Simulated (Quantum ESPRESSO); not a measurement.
# Collinear magnetic orders of NdH2 with Quantum ESPRESSO

Aim: find out which collinear order of NdH2 costs least.

Method: PBE with U = 7.5 eV on Nd f (atomic projectors); plane waves with SSSP 1.3 efficiency PBE potentials, no spin-orbit coupling, in Quantum ESPRESSO 7.5.

**1. The structure**

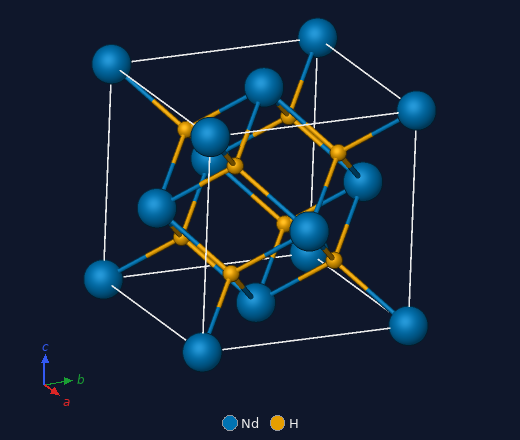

The starting structure, seen slightly off an axis (neodymium blue, hydrogen orange). This picture shows the conventional cell, with its axes. Some periodic images of atoms are drawn too.

The cell comes from the Crystallography Open Database.

**2. Run 1 (ferro +)**

The signs are those of the starting moments on the seeded atoms, the atoms that are given a moment.

The input, pw.in:

```
&CONTROL
  calculation = 'scf'
  prefix = 'pwscf'
  outdir = './tmp'
  pseudo_dir = './pseudo'
  disk_io = 'nowf'
/
&SYSTEM
  ibrav = 0
  nat = 3
  ntyp = 2
  ecutwfc = 60
  ecutrho = 480
  nbnd = 16
  occupations = 'smearing'
  smearing = 'fd'
  degauss = 0.00999582
  nspin = 2
  starting_magnetization(1) = 0.2143
  starting_magnetization(2) = 0
/
&ELECTRONS
  conv_thr = 6d-09
  electron_maxstep = 150
  mixing_beta = 0.3
/
ATOMIC_SPECIES
Nd    144.2420 Nd.paw.z_14.atompaw.wentzcovitch.v1.2.upf
H       1.0080 H.pbe-rrkjus_psl.1.0.0.UPF
CELL_PARAMETERS angstrom
   0.0000000000    2.7350000000    2.7350000000
   2.7350000000    0.0000000000    2.7350000000
   2.7350000000    2.7350000000    0.0000000000
ATOMIC_POSITIONS crystal
Nd      0.0000000000    0.0000000000    0.0000000000
H       0.2500000000    0.2500000000    0.2500000000
H       0.7500000000    0.7500000000    0.7500000000
K_POINTS automatic
8 8 8 0 0 0
HUBBARD {atomic}
U Nd-4f 7.5000
```

Command:

```
$ OMP_NUM_THREADS=1 mpirun -n 2 pw.x -nk 2 -in pw.in > pw.out
```

The program printed:

```text
Program PWSCF v.7.5 starts

     file Nd.paw.z_14.atompaw.wentzcovitch.v1.2.upf: wavefunction(s)  6S 0P 5D 0D 0F renormalized
     Message from routine setup:
     using ibrav=0 with symmetry is DISCOURAGED, use correct ibrav instead

     K-points division:     npool     =       2
     Subspace diagonalization in iterative solution of the eigenvalue problem:

     G-vector sticks info
     --------------------
     sticks:   dense  smooth     PW     G-vecs:    dense   smooth      PW
     Sum        1777     877    265                49061    17261    2891

     Using Slab Decomposition

     bravais-lattice index     =            0
     lattice parameter (alat)  =       7.3092  a.u.
     unit-cell volume          =     276.1205 (a.u.)^3
     number of atoms/cell      =            3
     number of atomic types    =            2
     number of electrons       =        16.00
     number of Kohn-Sham states=           16
     kinetic-energy cutoff     =      60.0000  Ry
     charge density cutoff     =     480.0000  Ry
     scf convergence threshold =      6.0E-09
     mixing beta               =       0.3000
     number of iterations used =            8  plain     mixing
     Exchange-correlation= PBE
                           (   1   4   3   4   0   0   0)
     Hubbard projectors: atomic
     Hubbard parameters of DFT+U (Dudarev formulation) in eV:
     U(Nd-4f) =  7.5000

     Internal variables: lda_plus_u =T, lda_plus_u_kind = 0

     Internal variables: orbital_resolved =F, hub_pot_fix =F, apply_U = F

     celldm(1)=   7.309223  celldm(2)=   0.000000  celldm(3)=   0.000000
     celldm(4)=   0.000000  celldm(5)=   0.000000  celldm(6)=   0.000000

     crystal axes: (cart. coord. in units of alat)
               a(1) = (   0.000000   0.707107   0.707107 )
               a(2) = (   0.707107   0.000000   0.707107 )
               a(3) = (   0.707107   0.707107   0.000000 )

     reciprocal axes: (cart. coord. in units 2 pi/alat)
               b(1) = ( -0.707107  0.707107  0.707107 )
               b(2) = (  0.707107 -0.707107  0.707107 )
               b(3) = (  0.707107  0.707107 -0.707107 )

     PseudoPot. # 1 for Nd read from file:
     Nd.paw.z_14.atompaw.wentzcovitch.v1.2.upf
     Pseudo is Projector augmented-wave + core cor, Zval = 14.0
     Generated using ATOMPAW code
     Shape of augmentation charge: BESSEL
     Using radial grid of 1105 points,  8 beta functions with:
                l(1) =   0
                l(2) =   0
                l(3) =   1
                l(4) =   1
                l(5) =   2
                l(6) =   2
                l(7) =   3
                l(8) =   3
     Q(r) pseudized with 0 coefficients

     PseudoPot. # 2 for H  read from file:
     H.pbe-rrkjus_psl.1.0.0.UPF
     Pseudo is Ultrasoft, Zval =  1.0
     Generated using "atomic" code by A. Dal Corso  v.5.1
     Using radial grid of  929 points,  2 beta functions with:
                l(1) =   0
                l(2) =   0
     Q(r) pseudized with 0 coefficients

     atomic species   valence    mass     pseudopotential
     Nd               14.00   144.24200     Nd( 1.00)
     H                 1.00     1.00800     H ( 1.00)

     Starting magnetic structure
     atomic species   magnetization
     Nd              0.214
     H               0.000

     48 Sym. Ops., with inversion, found

   Cartesian axes

     site n.     atom                  positions (alat units)
         1        Nd     tau(   1) = (   0.0000000   0.0000000   0.0000000  )
         2        H      tau(   2) = (   0.3535534   0.3535534   0.3535534  )
         3        H      tau(   3) = (   1.0606602   1.0606602   1.0606602  )

     number of k points=    29  Fermi-Dirac smearing, width (Ry)=  0.0100
                       cart. coord. in units 2pi/alat
        k(    1) = (   0.0000000   0.0000000   0.0000000), wk =   0.0019531
        k(    2) = (   0.0883883   0.0883883  -0.0883883), wk =   0.0156250
        k(    3) = (   0.1767767   0.1767767  -0.1767767), wk =   0.0156250
        k(    4) = (   0.2651650   0.2651650  -0.2651650), wk =   0.0156250
        k(    5) = (  -0.3535534  -0.3535534   0.3535534), wk =   0.0078125
        [... 24 further k-points ...]

     Dense  grid:    49061 G-vectors     FFT dimensions: (  54,  54,  54)

     Smooth grid:    17261 G-vectors     FFT dimensions: (  40,  40,  40)

     Generating pointlists ...
     new r_m :   0.2526 (alat units)  1.8463 (a.u.) for type    1
     new r_m :   0.2526 (alat units)  1.8463 (a.u.) for type    2

     Initial potential from superposition of free atoms

     starting charge      15.9938, renormalised to      16.0000

     STARTING HUBBARD OCCUPATIONS:

     =================== HUBBARD OCCUPATIONS ===================
     ------------------------ ATOM    1 ------------------------
     Tr[ns(  1)] (up, down, total) =   3.00000  0.00000  3.00000
     Atomic magnetic moment for atom   1 =   3.00000
     [... lines left out ...]
     Number of occupied Hubbard levels =    3.0000

     Atomic wfc used for Hubbard projectors are NOT orthogonalized

     Starting wfcs are   34 randomized atomic wfcs
     Checking if some PAW data can be deallocated...

     Self-consistent Calculation

     iteration #  1     ecut=    60.00 Ry     beta= 0.30
     Davidson diagonalization with overlap
     ethr =  1.00E-02,  avg # of iterations =  1.9

     =================== HUBBARD OCCUPATIONS ===================
     ------------------------ ATOM    1 ------------------------
     Tr[ns(  1)] (up, down, total) =   3.34934  0.02609  3.37543
     Atomic magnetic moment for atom   1 =   3.32325
     [... lines left out ...]
     Number of occupied Hubbard levels =    3.3754

     total energy              =    -539.33475663 Ry
     estimated scf accuracy    <       0.21780088 Ry

     total magnetization       =     3.66 Bohr mag/cell
     absolute magnetization    =     3.71 Bohr mag/cell

     iteration #  2     ecut=    60.00 Ry     beta= 0.30
     Davidson diagonalization with overlap
     ethr =  1.36E-03,  avg # of iterations =  1.4

     total energy              =    -539.44597345 Ry
     estimated scf accuracy    <       0.35741910 Ry

     total magnetization       =     3.80 Bohr mag/cell
     absolute magnetization    =     3.86 Bohr mag/cell

     iteration #  3     ecut=    60.00 Ry     beta= 0.30
     Davidson diagonalization with overlap
     ethr =  1.36E-03,  avg # of iterations =  1.1

     total energy              =    -539.52255400 Ry
     estimated scf accuracy    <       0.32125011 Ry

     total magnetization       =     3.69 Bohr mag/cell
     absolute magnetization    =     3.75 Bohr mag/cell

     [... further iterations left out ...]

     iteration # 15     ecut=    60.00 Ry     beta= 0.30
     Davidson diagonalization with overlap
     ethr =  1.74E-09,  avg # of iterations =  2.1

     total energy              =    -539.80477291 Ry
     estimated scf accuracy    <       0.00000005 Ry

     total magnetization       =     3.17 Bohr mag/cell
     absolute magnetization    =     3.22 Bohr mag/cell

     iteration # 16     ecut=    60.00 Ry     beta= 0.30
     Davidson diagonalization with overlap
     ethr =  3.31E-10,  avg # of iterations =  4.2

     total energy              =    -539.80477295 Ry
     estimated scf accuracy    <       0.00000002 Ry

     total magnetization       =     3.17 Bohr mag/cell
     absolute magnetization    =     3.22 Bohr mag/cell

     iteration # 17     ecut=    60.00 Ry     beta= 0.30
     Davidson diagonalization with overlap
     ethr =  1.02E-10,  avg # of iterations =  1.2

     total energy              =    -539.80477295 Ry
     estimated scf accuracy    <          8.4E-09 Ry

     total magnetization       =     3.17 Bohr mag/cell
     absolute magnetization    =     3.22 Bohr mag/cell

     iteration # 18     ecut=    60.00 Ry     beta= 0.30
     Davidson diagonalization with overlap
     ethr =  5.26E-11,  avg # of iterations =  2.6

     Magnetic moment per site  (integrated on atomic sphere of radius R)
     atom   1 (R=0.253)  charge=  9.5538  magn=  2.9068
     atom   2 (R=0.253)  charge=  1.4267  magn= -0.0021
     atom   3 (R=0.253)  charge=  1.4267  magn= -0.0021

     End of self-consistent calculation

     =================== HUBBARD OCCUPATIONS ===================
     ------------------------ ATOM    1 ------------------------
     Tr[ns(  1)] (up, down, total) =   3.03654  0.03170  3.06824
     Atomic magnetic moment for atom   1 =   3.00484
     [... lines left out ...]
     Number of occupied Hubbard levels =    3.0682

     [... lines left out ...]
     the Fermi energy is    10.2451 ev

!    total energy              =    -539.80477295 Ry
     estimated scf accuracy    <          2.0E-10 Ry
     smearing contrib. (-TS)   =      -0.00350184 Ry
     internal energy E=F+TS    =    -539.80127111 Ry

     The total energy is F=E-TS. E is the sum of the following terms:
     one-electron contribution =     -26.82218531 Ry
     hartree contribution      =      24.59433179 Ry
     xc contribution           =     -15.50007412 Ry
     ewald contribution        =     -92.37775666 Ry
     Hubbard energy            =       0.01904110 Ry
     one-center paw contrib.   =    -429.71462790 Ry

     total magnetization       =     3.17 Bohr mag/cell
     absolute magnetization    =     3.22 Bohr mag/cell

     convergence has been achieved in  18 iterations

=------------------------------------------------------------------------------=
   JOB DONE.
=------------------------------------------------------------------------------=
```

Wall time 82 s (2 MPI ranks of Arm Neoverse V1, shared host); peak memory 0.66 GiB; 2.7 min of CPU time.

Spin moment in the atom's sphere by atom:

| atom | spin moment in the atom's sphere (μB) |
| --- | --- |
| Nd1 | 2.91 |
| H2 | 0.00 |
| H3 | 0.00 |

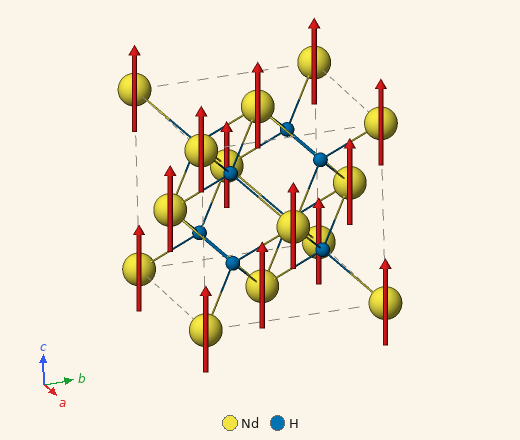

Spin moment in the atom's sphere as arrows, the longest 2.91 μB. Up and down stand for the sign. Arrows give size and sign along the axis of quantisation, drawn up and down the page. Some periodic images of atoms are drawn too.

Read from the output:

| Quantity | Value |
| --- | --- |
| smearing term TS | 0.04765 eV |
| magnetization | 3.168 μB |
| absolute magnetization | 3.217 μB |
| final state | ferromagnetic |

(Continued in part 2 of 3.)

[Logs and program files are shortened in this print: banners, set-up blocks, solver, clock and traceback lines can be left out without a mark of their own.]

[Logs are printed without paths, hosts, clocks, repeated set-up lines and the standing remarks that a program may print on its own settings, such as how far it seeks lower states.]

[Hosts, paths, dates, database ids (printed as entryN), source tags and the programs' standing remarks are cut or masked in the printed files.]

[Where a cell is said to come from a database of computed structures, the database is the Materials Project.]
